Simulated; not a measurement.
## TiSi: geometry relaxation (part 1 of 2)

The run: geometry relaxation of TiSi (8 atoms in the cell). Method and program: DFT PBEsol, scalar-relativistic, plane waves, PAW, no spin polarisation.

The structure derives from an entry of the Crystallography Open Database. It belongs to a series of runs on one base structure; here: 4 of 8 Ti sites taken by Si, cell and atoms relaxed. Figures and captions count atoms from 1; the log counts them from 0 in places.

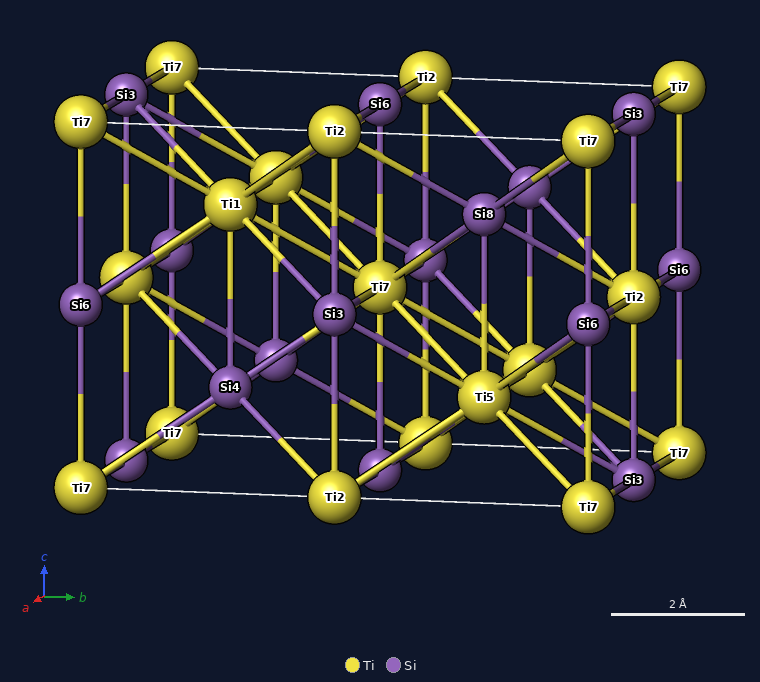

The structure as given in the input (ball-and-stick view of the cell 2 times as large as that of the calculation, set on its symmetry axes, seen slightly off an axis; atoms are numbered from 1 in the order of the input). An atom can appear more than once, as a periodic image.

Input
```yaml
crystal:
  lattice:
    - [0.0, 3.9472619712, -3.9472619712]
    - [3.9472619712, 3.9472619712, 0.0]
    - [3.9472619712, 0.0, -3.9472619712]
  atoms:
    - { symbol: Ti, position: [0.5, 0.0, 0.5] }
    - { symbol: Ti, position: [0.5, 0.5, 0.5] }
    - { symbol: Si, position: [0.0, 0.0, 0.5] }
    - { symbol: Si, position: [0.0, 0.5, 0.5] }
    - { symbol: Ti, position: [0.5, 0.0, 0.0] }
    - { symbol: Si, position: [0.5, 0.5, 0.0] }
    - { symbol: Ti, position: [0.0, 0.0, 0.0] }
    - { symbol: Si, position: [0.0, 0.5, 0.0] }
basis:
  ecutwfc: 420
kpoints:
  mp_grid: { grid: [8, 8, 8] }
hamiltonian:
  xc: pbesol
scf:
  occupations: { method: gaussian, width: 0.1 }
output:
  forces: true
  stress: true
  eigenvalues: true
relax:
  adjacent_minimum: "off"
  f_tol: 0.015
  max_steps: 60
  cell: { stress_tol: 0.15 }
```

Run as:
```bash
dft run input.yaml --threads 1 --pin off --max-ram 2560MiB --backend cpu --events-out ev --progress --plain --runs-dir out
```

Log
```
Engine: dft, x86_64-unknown-linux-gnu
Pseudopotentials: kind: paw
Pseudopotential: Ti, paw, valence charge 12, recommended cutoff 420 eV (normal), Ti.paw
Pseudopotential: Si, paw, valence charge 4, recommended cutoff 420 eV (normal), Si.paw
Functional definition: PBEsol
  exchange = pbesol_x
  correlation = pbesol_c
Crystal: 8 atoms, lattice volume = 123.004 Å³
Basis set: ecut = 420 eV, 2421 PW (Γ), exchange–correlation on 80×80×80 points (8 copies of the dense FFT grid, shifted against one another)
Bands: 40, of which v1, the nominal top of the filled ones, is band 32 counted from 1 (31 counted from 0)
Symmetry: 8 space group operations
Space group: Imma (ITA 74), of the structure as read, at distance tolerance 5.0e-5 Å
k-points: 95 of 512
Non-local potential: Ti, projectors of the file, l = 0: 3, l = 1: 2, l = 2: 3, l = 3: 1
Non-local potential: Si, projectors of the file, l = 0: 2, l = 1: 2, l = 2: 2
PAW form: soft (Blöchl's): semilocal exchange-correlation on the pseudo side does not see the compensation charge
PAW frozen core: Ti, regenerated for the run's functional, and the local potential with it (the file was generated under x = pbe(κ = 0.804, μ = 0.2195149727645171), c = pbe(β = 0.06672455060314922))
PAW frozen core: Si, regenerated for the run's functional, and the local potential with it (the file was generated under x = pbe(κ = 0.804, μ = 0.2195149727645171), c = pbe(β = 0.06672455060314922))
PAW one-centre angular grid: Ti, 590 points (default); XC on 64 Gauss nodes
PAW one-centre angular grid: Si, 110 points (default); XC on 64 Gauss nodes
Initial density: superposition of atomic densities (neutral atoms: chi_scale 0, normalization atom), corrected by the library's trained network
Initial wavefunctions: pseudopotential atomic-orbital guess
Functional: x = pbesol(κ = 0.804, μ = 0.12345679012345678), c = pbesol(β = 0.046)
SCF iter   1: F=—  HF=-12385.290814 eV  |F-HF|=—  |Δ(HF+E_count)|=         —  Δρ=8.40e-3  dr2=7.79e-2  ethr=1.77e-3  ⟨swp⟩=6.3  Hψ=16514  notcnv=0
preconditioner: auto → Kerker (q_TF=auto, 2.447 Å⁻¹)  [metal: Δε(μ)=0.006 eV  Ē_g=4.982 eV  σ=0.100 eV  W_gap=0.04  n_scr=26 (ndim 8)  ℏωp=18.9 eV  f_vac=0.000  D(μ)=4.31/eV (n_scr^D=26)]
SCF iter   2: F=—  HF=-12385.275964 eV  |F-HF|=—  |Δ(HF+E_count)|=   1.49e-2  Δρ=3.91e-3  dr2=1.82e-2  ethr=1.22e-4  ⟨swp⟩=2.6  Hψ=6819  notcnv=0  defer=184
SCF iter   3: F=—  HF=-12385.271284 eV  |F-HF|=—  |Δ(HF+E_count)|=   4.68e-3  Δρ=9.27e-4  dr2=1.82e-3  ethr=2.85e-5  ⟨swp⟩=2.2  Hψ=4672  notcnv=0  defer=184
SCF iter   4: F=—  HF=-12385.270872 eV  |F-HF|=—  |Δ(HF+E_count)|=   4.12e-4  Δρ=2.41e-4  dr2=8.18e-5  ethr=2.84e-6  ⟨swp⟩=2.0  Hψ=4970  notcnv=0  defer=184
SCF iter   5: F=—  HF=-12385.270853 eV  |F-HF|=—  |Δ(HF+E_count)|=   1.89e-5  Δρ=6.62e-5  dr2=4.58e-6  ethr=1.28e-7  ⟨swp⟩=2.0  Hψ=5733  notcnv=0  defer=184
SCF iter   6: F=—  HF=-12385.270852 eV  |F-HF|=—  |Δ(HF+E_count)|=   7.47e-7  Δρ=1.50e-5  dr2=4.17e-7  ethr=7.15e-9  ⟨swp⟩=2.2  Hψ=5197  notcnv=0  defer=184
SCF iter   7: F=-12385.270852 eV  HF=-12385.270852 eV  |F-HF|=1.02e-8  |Δ(HF+E_count)|=   7.93e-8  Δρ=3.33e-6  dr2=1.43e-8  ethr=1.56e-10  ⟨swp⟩=9.7  Hψ=15323  notcnv=0
SCF 1 converged in 7 iterations: F = -12385.270852 eV  dr2 = 1.43e-8
  greatest PAW one-centre occupation: 0.999 electrons in one spin orbital (limit 2), on the Ti atom at site 4 (counted from 0), in its partial waves of l = 0
relax step   1: F+E_penalty+E_count = -12385.27085200 eV  Δ(F+E_penalty+E_count) = +0.000e0 eV  max|allowed force component| = 3.979e-29 eV/Å  Δτ_max = 0.0000 Å  P = -9.242 GPa  Ω = 123.004 Å³  (7 SCF iters, dr2 threshold 1.00e-7 eV, accepted)
Crystal: 8 atoms, lattice volume = 113.990 Å³
Basis set: ecut = 420 eV, 2197 PW (Γ), exchange–correlation on 80×80×80 points (8 copies of the dense FFT grid, shifted against one another)
Initial density: handed on by an earlier stage of this run
Initial wavefunctions: those handed on with the density
iter 1 solved again at ethr=1.51e-4 eV; its pass at ethr=3.10e-3 eV (dr2=9.66e-2 eV) is discarded
SCF iter   1: F=—  HF=-12385.681627 eV  |F-HF|=—  |Δ(HF+E_count)|=         —  Δρ=6.74e-3  dr2=9.53e-2  ethr=1.51e-4  ⟨swp⟩=1.1  Hψ=19737  notcnv=0
preconditioner: auto → Kerker (q_TF=auto, 2.478 Å⁻¹)  [metal: Δε(μ)=0.041 eV  Ē_g=5.185 eV  σ=0.100 eV  W_gap=0.22  n_scr=26 (ndim 8)  ℏωp=19.7 eV  f_vac=0.000  D(μ)=3.56/eV (n_scr^D=26)]
SCF iter   2: F=—  HF=-12385.667916 eV  |F-HF|=—  |Δ(HF+E_count)|=   1.37e-2  Δρ=3.86e-3  dr2=3.06e-2  ethr=1.49e-4  ⟨swp⟩=1.0  Hψ=3801  notcnv=0
SCF iter   3: F=—  HF=-12385.659876 eV  |F-HF|=—  |Δ(HF+E_count)|=   8.04e-3  Δρ=4.69e-4  dr2=3.06e-4  ethr=4.78e-5  ⟨swp⟩=2.0  Hψ=5261  notcnv=0
SCF iter   4: F=—  HF=-12385.659813 eV  |F-HF|=—  |Δ(HF+E_count)|=   6.28e-5  Δρ=1.24e-4  dr2=1.76e-5  ethr=4.78e-7  ⟨swp⟩=2.0  Hψ=5337  notcnv=0
SCF iter   5: F=—  HF=-12385.659812 eV  |F-HF|=—  |Δ(HF+E_count)|=   1.39e-6  Δρ=3.74e-5  dr2=1.49e-6  ethr=2.75e-8  ⟨swp⟩=2.7  Hψ=6309  notcnv=0
SCF iter   6: F=-12385.659812 eV  HF=-12385.659812 eV  |F-HF|=5.72e-8  |Δ(HF+E_count)|=   2.84e-7  Δρ=8.49e-6  dr2=8.78e-8  ethr=1.25e-9  ⟨swp⟩=7.3  Hψ=16115  notcnv=0
the search or the solves at the SCF's close seem to have found levels that the self-consistency loop had missed (the run counts 1). By its estimate they hold under 1e-12 electrons; where the run keeps them, the occupations were computed again with them
SCF 2 converged in 6 iterations: F = -12385.659812 eV  dr2 = 8.78e-8
relax step   2: F+E_penalty+E_count = -12385.65981167 eV  Δ(F+E_penalty+E_count) = -3.890e-1 eV  max|allowed force component| = 4.635e-29 eV/Å  Δτ_max = 0.0000 Å  P = +0.813 GPa  Ω = 113.990 Å³  energy of the carried Pulay correction = +1.469e-3 eV  (6 SCF iters, dr2 threshold 8.00e-7 eV, accepted)
Crystal: 8 atoms, lattice volume = 114.545 Å³
Basis set: ecut = 420 eV, 2229 PW (Γ), exchange–correlation on 80×80×80 points (8 copies of the dense FFT grid, shifted against one another)
iter 1 solved again at ethr=5.89e-6 eV; its pass at ethr=3.10e-3 eV (dr2=3.77e-3 eV) is discarded
SCF iter   1: F=—  HF=-12385.673822 eV  |F-HF|=—  |Δ(HF+E_count)|=         —  Δρ=1.81e-3  dr2=3.78e-3  ethr=5.89e-6  ⟨swp⟩=2.0  Hψ=19774  notcnv=0
preconditioner: auto → Kerker (q_TF=auto, 2.476 Å⁻¹)  [metal: Δε(μ)=0.009 eV  Ē_g=5.180 eV  σ=0.100 eV  W_gap=0.05  n_scr=26 (ndim 8)  ℏωp=19.6 eV  f_vac=0.000  D(μ)=3.59/eV (n_scr^D=24)]
SCF iter   2: F=—  HF=-12385.673193 eV  |F-HF|=—  |Δ(HF+E_count)|=   6.29e-4  Δρ=1.02e-3  dr2=1.15e-3  ethr=5.89e-6  ⟨swp⟩=1.0  Hψ=3804  notcnv=0
SCF iter   3: F=—  HF=-12385.672889 eV  |F-HF|=—  |Δ(HF+E_count)|=   3.04e-4  Δρ=1.35e-4  dr2=2.08e-5  ethr=1.80e-6  ⟨swp⟩=2.3  Hψ=4930  notcnv=0
SCF iter   4: F=—  HF=-12385.672886 eV  |F-HF|=—  |Δ(HF+E_count)|=   3.19e-6  Δρ=3.74e-5  dr2=1.40e-6  ethr=3.25e-8  ⟨swp⟩=2.0  Hψ=5238  notcnv=0
iter 5 did not close the SCF: its close was put off for the readings that it lacked (scf_convergence_deferred on its scf_iter line)
SCF iter   5: F=-12385.672886 eV  HF=-12385.672886 eV  |F-HF|=1.29e-8  |Δ(HF+E_count)|=   1.72e-7  Δρ=7.69e-6  dr2=4.56e-8  ethr=2.19e-9  ⟨swp⟩=2.6  Hψ=6240  notcnv=0
SCF iter   6: F=-12385.672886 eV  HF=-12385.672886 eV  |F-HF|=1.63e-9  |Δ(HF+E_count)|=   1.55e-9  Δρ=1.50e-6  dr2=2.78e-9  ethr=7.12e-11  ⟨swp⟩=2.5  Hψ=11514  notcnv=0
SCF 3 converged in 6 iterations: F = -12385.672886 eV  dr2 = 2.78e-9
relax step   3: F+E_penalty+E_count = -12385.67288594 eV  Δ(F+E_penalty+E_count) = -1.307e-2 eV  max|allowed force component| = 1.055e-29 eV/Å  Δτ_max = 0.0000 Å  P = +0.350 GPa  Ω = 114.545 Å³  energy of the carried Pulay correction = +1.370e-3 eV  (6 SCF iters, dr2 threshold 8.00e-7 eV, accepted)
Crystal: 8 atoms, lattice volume = 114.830 Å³
Basis set: ecut = 420 eV, 2237 PW (Γ), exchange–correlation on 80×80×80 points (8 copies of the dense FFT grid, shifted against one another)
iter 1 solved again at ethr=1.17e-6 eV; its pass at ethr=3.10e-3 eV (dr2=7.46e-4 eV) is discarded
SCF iter   1: F=—  HF=-12385.675044 eV  |F-HF|=—  |Δ(HF+E_count)|=         —  Δρ=8.43e-4  dr2=7.46e-4  ethr=1.17e-6  ⟨swp⟩=2.1  Hψ=21476  notcnv=0
preconditioner: auto → Kerker (q_TF=auto, 2.475 Å⁻¹)  [metal: Δε(μ)=0.024 eV  Ē_g=5.169 eV  σ=0.100 eV  W_gap=0.13  n_scr=26 (ndim 8)  ℏωp=19.6 eV  f_vac=0.000  D(μ)=3.59/eV (n_scr^D=24)]
SCF iter   2: F=—  HF=-12385.674958 eV  |F-HF|=—  |Δ(HF+E_count)|=   8.63e-5  Δρ=4.58e-4  dr2=2.10e-4  ethr=1.17e-6  ⟨swp⟩=1.0  Hψ=3801  notcnv=0
SCF iter   3: F=—  HF=-12385.674915 eV  |F-HF|=—  |Δ(HF+E_count)|=   4.31e-5  Δρ=6.42e-5  dr2=5.45e-6  ethr=3.29e-7  ⟨swp⟩=2.4  Hψ=4865  notcnv=0
iter 4 did not close the SCF: its close was put off for the readings that it lacked (scf_convergence_deferred on its scf_iter line)
SCF iter   4: F=-12385.674913 eV  HF=-12385.674913 eV  |F-HF|=1.18e-7  |Δ(HF+E_count)|=   1.19e-6  Δρ=1.25e-5  dr2=1.86e-7  ethr=8.51e-9  ⟨swp⟩=2.0  Hψ=5246  notcnv=0
iter 5 did not close the SCF: its close was put off for the readings that it lacked (scf_convergence_deferred on its scf_iter line)
SCF iter   5: F=-12385.674913 eV  HF=-12385.674913 eV  |F-HF|=1.29e-8  |Δ(HF+E_count)|=   1.81e-8  Δρ=3.64e-6  dr2=1.67e-8  ethr=2.91e-10  ⟨swp⟩=2.1  Hψ=5167  notcnv=0
SCF iter   6: F=-12385.674913 eV  HF=-12385.674913 eV  |F-HF|=1.24e-9  |Δ(HF+E_count)|=   3.11e-9  Δρ=1.03e-6  dr2=1.43e-9  ethr=2.60e-11  ⟨swp⟩=1.5  Hψ=11728  notcnv=0
the search or the solves at the SCF's close seem to have found levels that the self-consistency loop had missed (the run counts 1). By its estimate they hold under 1e-12 electrons; where the run keeps them, the occupations were computed again with them
SCF 4 converged in 6 iterations: F = -12385.674913 eV  dr2 = 1.43e-9
relax step   4: F+E_penalty+E_count = -12385.67491341 eV  Δ(F+E_penalty+E_count) = -2.027e-3 eV  max|allowed force component| = 7.894e-29 eV/Å  Δτ_max = 0.0000 Å  P = -0.053 GPa  Ω = 114.830 Å³  energy of the carried Pulay correction = +1.321e-3 eV  (6 SCF iters, dr2 threshold 8.00e-7 eV, accepted)
Initial wavefunctions: pseudopotential atomic-orbital guess (no wavefunctions were taken with the density)
iter 1 solved again at ethr=1.29e-6 eV; its pass at ethr=3.10e-3 eV (dr2=8.26e-4 eV) is discarded
SCF iter   1: F=—  HF=-12385.673911 eV  |F-HF|=—  |Δ(HF+E_count)|=         —  Δρ=6.34e-5  dr2=5.63e-7  ethr=1.29e-6  ⟨swp⟩=3.0  Hψ=24749  notcnv=0
eigensolver tolerance schedule: the retry pair's looser diagonalisation over-reported the residual by 1466.00 of it (diagonalisation noise at 1.57 of the residual, at the tolerance the schedule requests for it); recorded, not acted on — ethr = c·dr2/N_el stays at c = 1.0e-1
preconditioner: auto → Kerker (q_TF=auto, 2.475 Å⁻¹)  [metal: Δε(μ)=0.023 eV  Ē_g=5.168 eV  σ=0.100 eV  W_gap=0.13  n_scr=26 (ndim 8)  ℏωp=19.6 eV  f_vac=0.000  D(μ)=3.60/eV (n_scr^D=24)]
SCF iter   2: F=—  HF=-12385.673913 eV  |F-HF|=—  |Δ(HF+E_count)|=   2.11e-6  Δρ=3.28e-5  dr2=1.41e-7  ethr=8.80e-10  ⟨swp⟩=2.7  Hψ=6939  notcnv=0
SCF iter   3: F=—  HF=-12385.673914 eV  |F-HF|=—  |Δ(HF+E_count)|=   1.81e-7  Δρ=3.26e-6  dr2=2.45e-9  ethr=2.20e-10  ⟨swp⟩=2.3  Hψ=6879  notcnv=0
iter 4 did not close the SCF: its close was put off for the readings that it lacked (scf_convergence_deferred on its scf_iter line)
SCF iter   4: F=-12385.673914 eV  HF=-12385.673914 eV  |F-HF|=6.55e-11  |Δ(HF+E_count)|=   1.77e-9  Δρ=4.12e-7  dr2=1.52e-10  ethr=3.83e-12  ⟨swp⟩=2.2  Hψ=6710  notcnv=0
iter 5 did not close the SCF: its close was put off for the readings that it lacked (scf_convergence_deferred on its scf_iter line)
SCF iter   5: F=-12385.673914 eV  HF=-12385.673914 eV  |F-HF|=3.64e-12  |Δ(HF+E_count)|=  1.09e-11  Δρ=5.17e-8  dr2=2.67e-12  ethr=1.00e-12  ⟨swp⟩=1.0  Hψ=3800  notcnv=0
SCF iter   6: F=-12385.673914 eV  HF=-12385.673914 eV  |F-HF|=1.82e-12  |Δ(HF+E_count)|=  1.82e-12  Δρ=1.42e-8  dr2=2.54e-13  ethr=1.00e-12  ⟨swp⟩=2.4  Hψ=9268  notcnv=0
SCF 5 converged in 6 iterations: F = -12385.673914 eV  dr2 = 2.54e-13
relax step   5: F+E_penalty+E_count = -12385.67391358 eV  Δ(F+E_penalty+E_count) = +9.998e-4 eV  max|allowed force component| = 6.141e-29 eV/Å  Δτ_max = 0.0000 Å  P = -0.059 GPa  Ω = 114.830 Å³  stress off target by 1.38e-1 GPa  SCF on the basis re-selected at this cell (its energy is not comparable with the rows above)  (6 SCF iters)
```

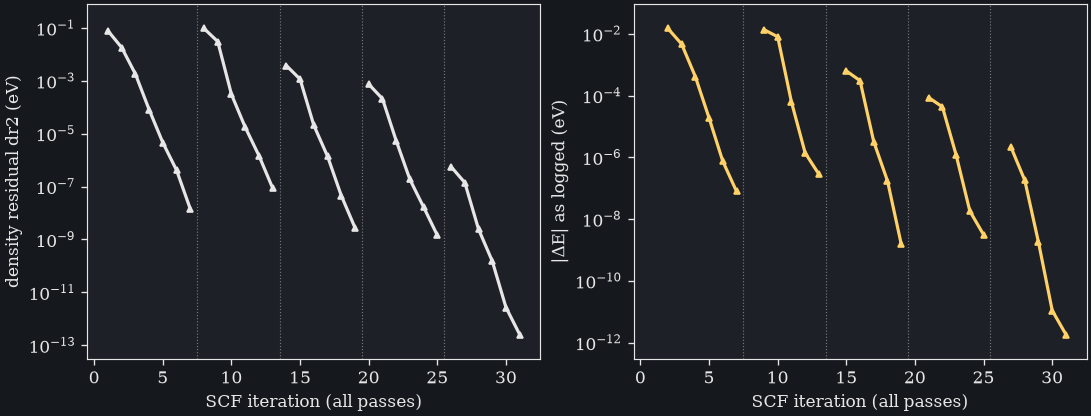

Convergence of the self-consistent field: density residual dr2 and size of the energy change against the SCF iteration. The dotted lines part the SCF passes of the relaxation: geometry steps, rejected trials and re-solves on a re-selected basis. The 5 passes take 6 to 7 iterations each, 31 in all.

Cost: the PBEsol cell relaxation behind this (8 atoms in its input) took 44 s of wall time on one thread of AMD EPYC 9R45 (Zen 5), with a peak memory of 0.7 GiB. The host was shared, so the time is rough. The program was a development build.
